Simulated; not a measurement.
**Single-point calculation, with input and output: LaBi**

The run: single-point calculation of LaBi (Fm-3m, 2 atoms in the cell). Method and program: DFT, PBEsol, all-electron LAPW, scalar-relativistic; levels and slopes on a fine mesh, independent-particle optical spectra, no spin polarisation.

The structure derives from an entry of the Crystallography Open Database. Figures and captions count atoms from 1; the log counts them from 0 in places.

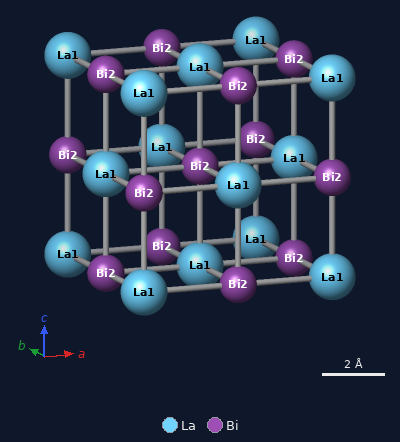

*The input geometry (ball-and-stick view of the cell 4 times as large as that of the calculation, set on its symmetry axes, seen slightly off an axis; atoms are numbered from 1 in the order of the input).*

### Input file
```yaml
crystal:
  lattice:
    - [0.0, 3.27840144711, 3.27840144711]
    - [3.27840144711, 0.0, 3.27840144711]
    - [3.27840144711, 3.27840144711, 0.0]
  atoms:
    - { symbol: La, position: [0.0, 0.0, 0.0] }
    - { symbol: Bi, position: [0.5, 0.5, 0.5] }
kpoints:
  mp_grid: { grid: [10, 10, 10] }
scf:
  occupations: { method: fermi_dirac, width: 0.08 }
hamiltonian:
  xc: pbesol
  pseudopotentials: { kind: all_electron, lapw: { basis_error: 0.001 } }
output:
  forces: true
  stress: true
  eigenvalues: true
  eigenstates:
    nscf_kmesh: { grid: [16, 16, 16] }
    de_dk: true
    e_range: [-14, 14]
  optics:
    e_range: [0, 30]
    de: 0.2
    sigma: 0.2
    bands: { spectra_wanted_up_to: 30 }
    nscf_kmesh: { grid: [16, 16, 16] }
    drude_damping: 0.05
checkpoint:
  write: ck
  write_wavefunctions: false
```

Run on 1 thread of Intel Xeon (Sapphire Rapids), 64 GiB of memory available, shared host.

Launched with:
```bash
dft run input.yaml --threads 1 --pin off --max-ram 3072MiB --backend cpu --events-out ev --progress --plain --runs-dir out
```

### Log
```
LAPW: plane waves up to 6.571 Å⁻¹, error target 1.0e-3 eV per atom; small_component_spin mean_spin; La in spheres of 1.582 Å, 29 of its electrons in bands, Dirac shells []; Bi in spheres of 1.696 Å, 37 of its electrons in bands, Dirac shells [] (how accurate: hamiltonian.pseudopotentials.lapw.basis_error, Limitations)
Engine: dft, x86_64-unknown-linux-gnu
Pseudopotentials: kind: all_electron
Pseudopotential: La, LAPW, valence charge 29, lapw/all_electron/scalar/gaussian/La, Koelling and Harmon's equation, gaussian nucleus
Pseudopotential: Bi, LAPW, valence charge 37, lapw/all_electron/scalar/gaussian/Bi, Koelling and Harmon's equation, gaussian nucleus
Functional definition: PBEsol
  exchange = pbesol_x
  correlation = pbesol_c
Crystal: 2 atoms, lattice volume = 70.472 Å³
Basis set: ecut = 164.51082568637423 eV, 331 PW (Γ), exchange–correlation at level 2
Bands: 40, of which v1, the nominal top of the filled ones, is band 33 counted from 1 (32 counted from 0)
Symmetry: 48 space group operations
Space group: Fm-3m (ITA 225), of the structure as read, at distance tolerance 4.1e-5 Å
k-points: 47 of 1000
Non-local potential: La, projectors of the file, none
Non-local potential: Bi, projectors of the file, none
Initial density: superposition of atomic densities (chi_scale 0.1, normalization cell, long waves kept (reshape's long-wave potential 0.00 eV rms))
Initial wavefunctions: plane waves of lowest kinetic energy (no species holds an atomic orbital)
Functional: x = pbesol(κ = 0.804, μ = 0.12345679012345678), c = pbesol(β = 0.046)
iter 1 solved again at ethr=3.14e-4 eV; its pass at ethr=1.00e-1 eV (dr2=2.07e-1 eV) is discarded
SCF iter   1: F=—  HF=-816573.037686 eV  |F-HF|=—  |Δ(HF+E_count)|=         —  Δρ=1.25e-2  dr2=2.07e-1  ethr=3.14e-4  ⟨swp⟩=2.3  Hψ=11504  notcnv=0
preconditioner: auto → Kerker (q_TF=auto, 2.699 Å⁻¹)  [metal: Δε(μ)=0.167 eV  Ē_g=16.096 eV  σ=0.080 eV  W_gap=0.45  n_scr=14 (ndim 8)  ℏωp=21.7 eV  f_vac=0.011  D(μ)=0.24/eV (n_scr^D=0)]
SCF iter   2: F=—  HF=-816573.028493 eV  |F-HF|=—  |Δ(HF+E_count)|=   9.19e-3  Δρ=1.07e-2  dr2=1.82e-1  ethr=3.14e-4  ⟨swp⟩=2.0  Hψ=5989  notcnv=0
SCF iter   3: F=—  HF=-816573.003195 eV  |F-HF|=—  |Δ(HF+E_count)|=   2.53e-2  Δρ=5.58e-3  dr2=5.28e-2  ethr=2.75e-4  ⟨swp⟩=2.0  Hψ=5605  notcnv=0
SCF iter   4: F=—  HF=-816572.999593 eV  |F-HF|=—  |Δ(HF+E_count)|=   3.60e-3  Δρ=2.22e-3  dr2=9.34e-3  ethr=8.00e-5  ⟨swp⟩=2.0  Hψ=5872  notcnv=0
SCF iter   5: F=—  HF=-816573.001134 eV  |F-HF|=—  |Δ(HF+E_count)|=         —  Δρ=7.67e-4  dr2=1.01e-3  ethr=1.42e-5  ⟨swp⟩=2.0  Hψ=5874  notcnv=0
the basis was enlarged: its passes take 107.4 KiB over the memory plan, 1 of 1 planned eigensolver slots
SCF iter   6: F=—  HF=-816573.000132 eV  |F-HF|=—  |Δ(HF+E_count)|=   1.00e-3  Δρ=4.80e-4  dr2=2.15e-4  ethr=1.53e-6  ⟨swp⟩=2.0  Hψ=5934  notcnv=0
iter 7 solved again at ethr=4.73e-9 eV; its pass at ethr=3.26e-7 eV (dr2=3.12e-6 eV) is discarded
SCF iter   7: F=—  HF=-816573.000187 eV  |F-HF|=—  |Δ(HF+E_count)|=   5.52e-5  Δρ=5.27e-5  dr2=3.12e-6  ethr=4.73e-9  ⟨swp⟩=2.0  Hψ=9776  notcnv=0
SCF iter   8: F=—  HF=-816573.000180 eV  |F-HF|=—  |Δ(HF+E_count)|=   6.67e-6  Δρ=2.97e-5  dr2=5.42e-7  ethr=4.72e-9  ⟨swp⟩=2.5  Hψ=5960  notcnv=0
SCF iter   9: F=—  HF=-816573.000180 eV  |F-HF|=—  |Δ(HF+E_count)|=   5.36e-8  Δρ=1.50e-5  dr2=1.51e-7  ethr=8.21e-10  ⟨swp⟩=2.8  Hψ=5980  notcnv=0
SCF iter  10: F=—  HF=-816573.000180 eV  |F-HF|=—  |Δ(HF+E_count)|=   6.87e-8  Δρ=3.35e-6  dr2=1.09e-8  ethr=2.30e-10  ⟨swp⟩=3.0  Hψ=6025  notcnv=0
SCF iter  11: F=—  HF=-816573.000180 eV  |F-HF|=—  |Δ(HF+E_count)|=   2.79e-9  Δρ=8.52e-7  dr2=7.25e-10  ethr=1.65e-11  ⟨swp⟩=2.7  Hψ=5979  notcnv=0
SCF iter  12: F=—  HF=-816573.000180 eV  |F-HF|=—  |Δ(HF+E_count)|=  2.33e-10  Δρ=2.43e-7  dr2=9.45e-11  ethr=6.92e-12 (applied; sched 1.10e-12)  ⟨swp⟩=2.0  Hψ=5934  notcnv=0
SCF iter  13: F=—  HF=-816573.000180 eV  |F-HF|=—  |Δ(HF+E_count)|=  5.82e-10  Δρ=1.15e-7  dr2=1.91e-11  ethr=6.92e-12 (applied; sched 1.00e-12)  ⟨swp⟩=2.0  Hψ=5934  notcnv=0
SCF iter  14: F=-816573.000180 eV  HF=-816573.000180 eV  |F-HF|=8.15e-10  |Δ(HF+E_count)|=   1.05e-9  Δρ=3.13e-8  dr2=1.33e-12  ethr=6.92e-12 (applied; sched 1.00e-12)  ⟨swp⟩=2.0  Hψ=5934  notcnv=0
SCF 1 converged in 14 iterations: F = -816573.000180 eV  dr2 = 1.33e-12
```

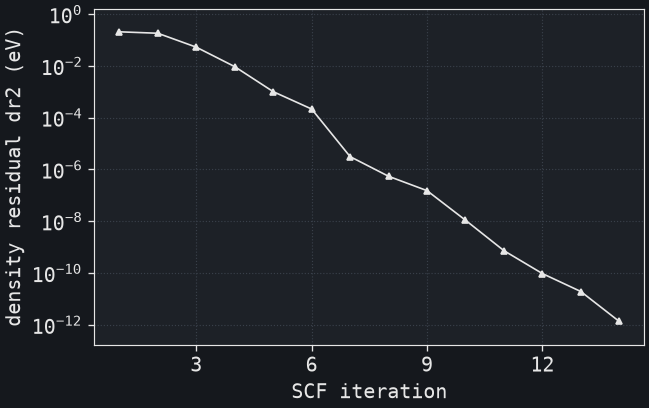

*Convergence of the self-consistent field: density residual dr2 against the SCF iteration.*

The residual falls at every step.

```
NSCF: frozen V_eff on 145 k-points
the basis was enlarged: its passes take 22.6 MiB over the memory plan, 1 of 1 planned eigensolver slots
NSCF: frozen V_eff on 145 k-points
SCF converged after 14 iterations
Free energy (F): -816573.000180 eV
Harris-Foulkes:  -816573.000180 eV  (|F-HF|=8.15e-10)
Internal energy: -816572.993647 eV  (E = F + TS)
E sigma→0 (E₀):  -816572.996914 eV
Entropy (-TS):   -0.006533 eV (-3.266 meV/atom)
Fermi energy:    13.617400 eV
--- Per-component energies (eV) ---
  E_band       = -5061.754167
  E_kinetic    = 924503.882094
  E_xc         = -16111.387907
  E_electrostatic = -1724965.487834  (all electrons and nuclei)
  E_smearing   = -0.006533  (= −TS)
  E_closure    = 0.000000  (closes the sum)
  E_atoms      = -816561.274267  (free atoms, spherical and without spin; not in F)
  Σ components = -816573.000180   (vs F -816573.000180, Δ=0.00e0)
  Basis errors (estimates in eV, not in F): energy 3.7e-4 per atom: plane waves 3.3e-4 (1.8e-4 summed), levels above the bands 2.5e-14, relativity 1.1e-8, radial functions 4.2e-5, core shells 1.2e-9; eigenvalues (radial functions only) 1.0e-6; not estimated: angular momenta, meshes, grids; target (lapw.basis_error) 1.0e-3; muffin-tin radii La 1.582 Å, Bi 1.696 Å
--- Forces (eV/Å), atoms counted from 1 ---
  atom   1  La    -0.00000000    -0.00000000     0.00000000
  atom   2  Bi     0.00000000    -0.00000000     0.00000000
  max |Σ_I F_I| component: 2.50e-30 eV/Å
--- Stress (GPa, compression-positive) ---
        0.022546       0.000000       0.000000
        0.000000       0.022546       0.000000
        0.000000       0.000000       0.022546
  P = ⅓ Tr σ = 0.0225 GPa (0.225 kbar)
--- Band table (eV; the first three rows and the last of 47) ---
  k-point 0: bands = ["-245.5361", "-179.2230", "-179.2230", "-179.2230", "-138.4154", "-133.5591", "-133.5591", "-133.5591", "-133.5579", "-133.5579", "-133.5579", "-133.5564", "-83.3788", "-83.3788", "-83.3788", "-83.3558", "-83.3558", "-76.6135", "-76.6135", "-76.6135", "-19.0693", "-8.0650", "-8.0650", "-8.0114", "-8.0114", "-8.0114", "-2.6894", "-2.6894", "-2.6894", "3.0964", "13.8464", "13.8464", "13.8464", "14.8036", "14.8036", "14.8036", "15.3530", "15.6181", "15.6181", "15.7300"]
  k-point 1: bands = ["-245.5361", "-179.2230", "-179.2230", "-179.2230", "-138.4154", "-133.5591", "-133.5591", "-133.5591", "-133.5579", "-133.5579", "-133.5579", "-133.5564", "-83.3788", "-83.3788", "-83.3788", "-83.3558", "-83.3558", "-76.6135", "-76.6135", "-76.6135", "-19.0677", "-8.0668", "-8.0668", "-8.0114", "-8.0109", "-8.0109", "-2.7267", "-2.6858", "-2.6858", "3.1919", "13.1856", "13.5011", "13.5011", "14.8193", "14.9156", "14.9156", "15.4621", "15.6302", "15.6302", "15.7311"]
  k-point 2: bands = ["-245.5361", "-179.2230", "-179.2230", "-179.2230", "-138.4154", "-133.5591", "-133.5591", "-133.5591", "-133.5579", "-133.5579", "-133.5579", "-133.5564", "-83.3788", "-83.3788", "-83.3788", "-83.3558", "-83.3558", "-76.6135", "-76.6135", "-76.6135", "-19.0634", "-8.0716", "-8.0716", "-8.0113", "-8.0093", "-8.0093", "-2.8205", "-2.6763", "-2.6763", "3.4469", "12.1020", "12.8979", "12.8979", "14.8279", "15.1450", "15.1450", "15.5978", "15.6435", "15.6435", "15.7341"]
  k-point 46: bands = ["-245.5361", "-179.2230", "-179.2230", "-179.2230", "-138.4154", "-133.5591", "-133.5591", "-133.5591", "-133.5579", "-133.5579", "-133.5579", "-133.5564", "-83.3788", "-83.3788", "-83.3788", "-83.3558", "-83.3558", "-76.6135", "-76.6135", "-76.6135", "-19.0492", "-8.0734", "-8.0536", "-8.0105", "-8.0055", "-7.9995", "-2.8675", "-2.8255", "-2.7816", "3.7516", "11.9110", "12.0515", "12.2520", "14.9190", "15.3566", "15.5594", "15.5772", "15.6359", "15.6927", "15.7332"]
--- Fermi surface from the table of eigenstates, both spin states counted (twice the sheets' area in a run without spin) ---
  How far the three rows differ hints at the mesh's error and does not bound it.
  reading                E - E_F (eV)   area (Å⁻²)  resistivity times mean free path along x, y, z (Ω·m²), under one mean free path over the surface
  by tetrahedra                0.0094        2.702  1.1313e-14  1.1313e-14  1.1313e-14
  by the states' slopes        0.0024        3.182  9.6067e-15  9.6067e-15  9.6067e-15
  on every second point        0.0248        1.047  2.9199e-14  2.9199e-14  2.9199e-14
```

### Key numbers

```json
{"quantity": "outcome", "value": "converged"}
{"quantity": "space group (tolerance 0.01 Å)", "value": "Fm-3m (225)"}
{"quantity": "electrons in bands (core shells apart)", "value": "66"}
{"quantity": "free energy", "value": "−816573.0002 eV"}
{"quantity": "Fermi energy", "value": "13.617 eV"}
{"quantity": "pressure", "value": "0.02 GPa"}
{"quantity": "largest force (length of the vector)", "value": "under 0.001 eV/Å"}
{"quantity": "wall time", "value": "3 min"}
{"quantity": "peak memory", "value": "0.7 GiB"}
```

### Remarks

Warnings of the run: the optical spectrum is taken on partly filled bands. Spin–orbit coupling is left out, which matters for Bi.
